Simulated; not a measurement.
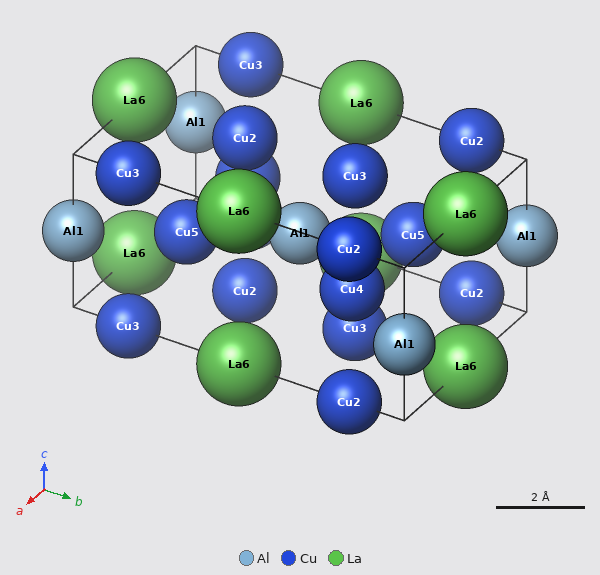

**Figure 1.** The structure as given in the input (spheres-only view of the cell 2 times as large as that of the calculation, set on its symmetry axes, seen at an oblique angle; atoms are numbered from 1 in the order of the input). An atom can appear more than once, as a periodic image.

## Run report: LaAlCu₄, single-point calculation

- system: LaAlCu₄ (Cmmm, 6 atoms in the cell)
- method: DFT PBEsol, scalar-relativistic, plane waves, PAW, no spin polarisation

The structure derives from a Materials Project entry. Figures and captions count atoms from 1; the log counts them from 0 in places.

## The input
```yaml
crystal:
  lattice:
    - [2.64019353, -4.44471131, 0.0]
    - [2.64019353, 4.44471131, 0.0]
    - [0.0, 0.0, 4.17523083]
  atoms:
    - { symbol: Al, position: [0.0, 0.0, 0.5] }
    - { symbol: Cu, position: [0.16639792, 0.83360208, 0.0] }
    - { symbol: Cu, position: [0.83360208, 0.16639792, 0.0] }
    - { symbol: Cu, position: [0.0, 0.5, 0.5] }
    - { symbol: Cu, position: [0.5, 0.0, 0.5] }
    - { symbol: La, position: [0.5, 0.5, 0.0] }
basis:
  ecutwfc: 420
kpoints:
  mp_grid: { grid: [4, 4, 4] }
hamiltonian:
  xc: pbesol
scf:
  occupations: { method: gaussian, width: 0.1 }
output:
  forces: true
  stress: true
  eigenvalues: true
```

Launch command:
```bash
dft run input.yaml --threads 8 --pin off --max-ram 14336MiB --backend cpu --events-out ev --progress --plain --runs-dir out
```

## The program's output
```
Engine: dft, aarch64-unknown-linux-gnu
Pseudopotentials: kind: paw
Pseudopotential: Al, paw, valence charge 3, recommended cutoff 420 eV (normal), Al.paw
Pseudopotential: Cu, paw, valence charge 19, recommended cutoff 420 eV (normal), Cu.paw
Pseudopotential: La, paw, valence charge 11, recommended cutoff 420 eV (normal), La.paw
Functional definition: PBEsol
  exchange = pbesol_x
  correlation = pbesol_c
Crystal: 6 atoms, lattice volume = 97.992 Å³
Basis set: ecut = 420 eV, 1919 PW (Γ), exchange–correlation on 72×72×60 points (8 copies of the dense FFT grid, shifted against one another)
Bands: 54, of which v1, the nominal top of the filled ones, is band 45 counted from 1 (44 counted from 0)
Symmetry: 8 space group operations
Space group: Cmmm (ITA 65), of the structure as read, at distance tolerance 4.6e-5 Å
k-points: 21 of 64
Non-local potential: Al, projectors of the file, l = 0: 2, l = 1: 2, l = 2: 1
Non-local potential: Cu, projectors of the file, l = 0: 3, l = 1: 2, l = 2: 3, l = 3: 1
Non-local potential: La, projectors of the file, l = 0: 3, l = 1: 2, l = 2: 2, l = 3: 3
PAW form: soft (Blöchl's): semilocal exchange-correlation on the pseudo side does not see the compensation charge
PAW frozen core: Al, regenerated for the run's functional, and the local potential with it (the file was generated under x = pbe(κ = 0.804, μ = 0.2195149727645171), c = pbe(β = 0.06672455060314922))
PAW frozen core: Cu, regenerated for the run's functional, and the local potential with it (the file was generated under x = pbe(κ = 0.804, μ = 0.2195149727645171), c = pbe(β = 0.06672455060314922))
PAW frozen core: La, regenerated for the run's functional, and the local potential with it (the file was generated under x = pbe(κ = 0.804, μ = 0.2195149727645171), c = pbe(β = 0.06672455060314922))
PAW one-centre angular grid: Al, 110 points (default); XC on 64 Gauss nodes
PAW one-centre angular grid: Cu, 590 points (default); XC on 64 Gauss nodes
PAW one-centre angular grid: La, 590 points (default); XC on 64 Gauss nodes
Initial density: superposition of atomic densities (neutral atoms: chi_scale 0, normalization atom), corrected by the library's trained network
Initial wavefunctions: pseudopotential atomic-orbital guess
Functional: x = pbesol(κ = 0.804, μ = 0.12345679012345678), c = pbesol(β = 0.046)
SCF iter   1: F=—  HF=-33042.468488 eV  |F-HF|=—  |Δ(HF+E_count)|=         —  Δρ=1.33e-2  dr2=1.01e-1  ethr=1.77e-3  ⟨swp⟩=5.6  Hψ=4007  notcnv=0
preconditioner: auto → Kerker (q_TF=auto, 2.690 Å⁻¹)  [metal: Δε(μ)=0.018 eV  Ē_g=6.413 eV  σ=0.100 eV  W_gap=0.10  n_scr=26 (ndim 8)  ℏωp=28.1 eV  f_vac=0.000  D(μ)=4.13/eV (n_scr^D=26)]
SCF iter   2: F=—  HF=-33042.449041 eV  |F-HF|=—  |Δ(HF+E_count)|=   1.94e-2  Δρ=2.12e-3  dr2=3.41e-3  ethr=1.12e-4  ⟨swp⟩=2.0  Hψ=2309  notcnv=0  defer=3
SCF iter   3: F=—  HF=-33042.447393 eV  |F-HF|=—  |Δ(HF+E_count)|=   1.65e-3  Δρ=1.51e-3  dr2=2.00e-3  ethr=3.79e-6  ⟨swp⟩=2.0  Hψ=2005  notcnv=0  defer=3
SCF iter   4: F=—  HF=-33042.446876 eV  |F-HF|=—  |Δ(HF+E_count)|=   5.17e-4  Δρ=3.39e-4  dr2=1.67e-4  ethr=2.22e-6  ⟨swp⟩=2.1  Hψ=1628  notcnv=0  defer=3
SCF iter   5: F=—  HF=-33042.446833 eV  |F-HF|=—  |Δ(HF+E_count)|=   4.31e-5  Δρ=2.13e-4  dr2=3.29e-5  ethr=1.86e-7  ⟨swp⟩=2.0  Hψ=1965  notcnv=0  defer=3
SCF iter   6: F=—  HF=-33042.446810 eV  |F-HF|=—  |Δ(HF+E_count)|=   2.33e-5  Δρ=1.14e-4  dr2=7.50e-6  ethr=3.65e-8  ⟨swp⟩=2.0  Hψ=1707  notcnv=0  defer=3
SCF iter   7: F=—  HF=-33042.446809 eV  |F-HF|=—  |Δ(HF+E_count)|=   7.41e-7  Δρ=2.05e-5  dr2=3.37e-7  ethr=8.34e-9  ⟨swp⟩=2.0  Hψ=1693  notcnv=0  defer=3
SCF iter   8: F=-33042.446809 eV  HF=-33042.446809 eV  |F-HF|=1.20e-8  |Δ(HF+E_count)|=   1.88e-7  Δρ=5.36e-6  dr2=2.84e-8  ethr=1.11e-10  ⟨swp⟩=9.7  Hψ=5155  notcnv=0
SCF 1 converged in 8 iterations: F = -33042.446809 eV  dr2 = 2.84e-8
  greatest PAW one-centre occupation: 1.000 electrons in one spin orbital (limit 2), on the Cu atom at site 4 (counted from 0), in its partial waves of l = 0
SCF converged after 8 iterations
Free energy (F): -33042.446809 eV
Harris-Foulkes:  -33042.446809 eV  (|F-HF|=1.20e-8)
Internal energy: -33042.426099 eV  (E = F + TS)
E sigma→0 (E₀):  -33042.436454 eV
Entropy (-TS):   -0.020711 eV (-3.452 meV/atom)
Fermi energy:    13.278108 eV
--- Per-component energies (eV) ---
  E_band       = -1696.087240
  E_kinetic    = 1416.349148
  E_local      = -21373.148390  (includes V_loc(G=0)·N_el)
  E_nonlocal   = 1666.720639
  E_hartree    = 9545.320151
  E_xc         = -534.287936
  E_vxc        = -638.457480  (∫ρ·V_xc dr)
  E_paw        = -12284.187532  (= ΣΔE_a)
  E_vpaw       = -1858.196569  (= ΣTr[D̂ρ^β])
  E_aug_tail   = 0.000969  (compensation charges beyond the density's cutoff)
  E_ewald      = -11480.206605
  E_core_change = 1.013457  (= ΣΔE_core)
  E_smearing   = -0.020711  (= −TS)
  E_closure    = 0.000000  (closes the sum)
  Σ components = -33042.446809   (vs F -33042.446809, Δ=0.00e0)
--- Forces (eV/Å), atoms counted from 1 ---
  atom   1  Al    -0.00000000     0.00000000     0.00000000
  atom   2  Cu     0.00000000    -0.06155531     0.00000000
  atom   3  Cu     0.00000000     0.06155531     0.00000000
  atom   4  Cu     0.00000000     0.00000000     0.00000000
  atom   5  Cu     0.00000000     0.00000000     0.00000000
  atom   6  La    -0.00000000     0.00000000     0.00000000
  max |Σ_I F_I| component: 5.05e-29 eV/Å
--- Stress (GPa, compression-positive) ---
       -2.004617       0.000000       0.000000
        0.000000      -2.722556       0.000000
        0.000000       0.000000      -3.976246
  P = ⅓ Tr σ = -2.9011 GPa (-29.011 kbar)
--- Band table (eV; the first three rows and the last of 21) ---
  k-point 0: bands = ["-99.2188", "-99.2182", "-99.0667", "-99.0640", "-56.7692", "-56.7634", "-56.7550", "-56.7496", "-56.6959", "-56.6941", "-56.6515", "-56.6372", "-56.5671", "-56.5653", "-56.5473", "-56.5176", "-18.8733", "-2.7318", "-2.7112", "-2.4746", "4.7863", "8.7919", "9.1911", "9.2346", "9.3833", "9.4766", "9.6095", "9.7047", "9.8328", "10.0174", "10.0524", "10.0860", "10.3601", "10.3657", "10.4940", "10.7237", "10.7960", "10.8952", "10.9267", "10.9473", "11.4884", "11.9825", "12.1013", "12.6597", "13.0233", "13.5689", "13.6323", "14.7283", "15.7459", "15.7650", "15.7850", "15.9883", "16.0058", "16.1716"]
  k-point 1: bands = ["-99.2188", "-99.2182", "-99.0668", "-99.0640", "-56.7669", "-56.7662", "-56.7553", "-56.7494", "-56.6979", "-56.6927", "-56.6492", "-56.6384", "-56.5674", "-56.5651", "-56.5471", "-56.5177", "-18.8634", "-2.7100", "-2.6947", "-2.6623", "5.3911", "8.5958", "9.0561", "9.1070", "9.3620", "9.7366", "9.8011", "9.8729", "9.9640", "10.0411", "10.2268", "10.3096", "10.3449", "10.4558", "10.5720", "10.5874", "10.8780", "10.8825", "10.8983", "10.9987", "11.1011", "11.1070", "11.9599", "12.1993", "12.6014", "12.9102", "13.8917", "15.0080", "15.5586", "15.6007", "15.6106", "15.7976", "15.8764", "15.9222"]
  k-point 2: bands = ["-99.2187", "-99.2182", "-99.0669", "-99.0640", "-56.7688", "-56.7643", "-56.7559", "-56.7492", "-56.6997", "-56.6914", "-56.6470", "-56.6397", "-56.5696", "-56.5633", "-56.5469", "-56.5178", "-18.8535", "-2.8388", "-2.6881", "-2.6780", "6.5877", "7.5648", "8.9492", "9.0213", "9.3207", "9.9683", "10.0537", "10.0542", "10.0559", "10.1363", "10.1430", "10.1742", "10.1783", "10.2428", "10.5075", "10.5814", "10.8125", "10.8759", "10.9265", "11.0447", "11.0499", "11.5186", "11.8666", "12.1682", "12.4611", "12.4719", "13.3247", "14.8094", "15.1660", "15.2510", "15.6281", "15.8156", "15.8816", "15.8902"]
  k-point 20: bands = ["-99.2185", "-99.2184", "-99.0668", "-99.0640", "-56.7691", "-56.7639", "-56.7538", "-56.7512", "-56.7001", "-56.6910", "-56.6470", "-56.6397", "-56.5695", "-56.5633", "-56.5469", "-56.5178", "-18.8503", "-2.8080", "-2.7639", "-2.6987", "7.5883", "7.8990", "8.0998", "8.7506", "9.4427", "9.4919", "9.6861", "9.7516", "10.0075", "10.0638", "10.1288", "10.1519", "10.1739", "10.2294", "10.3842", "10.5568", "10.6156", "10.8543", "10.8803", "11.0451", "11.0504", "11.1049", "11.5134", "11.7400", "13.1878", "14.1629", "14.2795", "15.5823", "15.6822", "15.7031", "15.8798", "15.9057", "15.9582", "15.9714"]
```

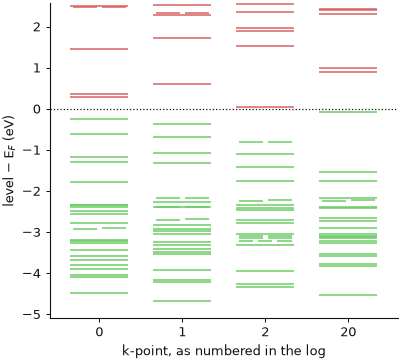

**Figure 2.** Kohn–Sham levels near the Fermi level (dotted) at the few k-points that the log prints; levels within 0.02 eV of each other stand side by side. The system is metallic on the full mesh.

## Key numbers

```tsv
quantity	value
outcome	converged
space group (tolerance 0.01 Å)	Cmmm (65)
electrons treated	90
free energy	−33042.4468 eV
Fermi energy	13.278 eV
gap on the k-point mesh	none (metallic)
pressure	−2.90 GPa
largest force (length of the vector)	0.062 eV/Å
hardware	8 threads of Arm Neoverse N1, 24 GiB of memory available, shared host
wall time	2.1 s (CPU time 13 s)
peak memory	0.61 GiB
```
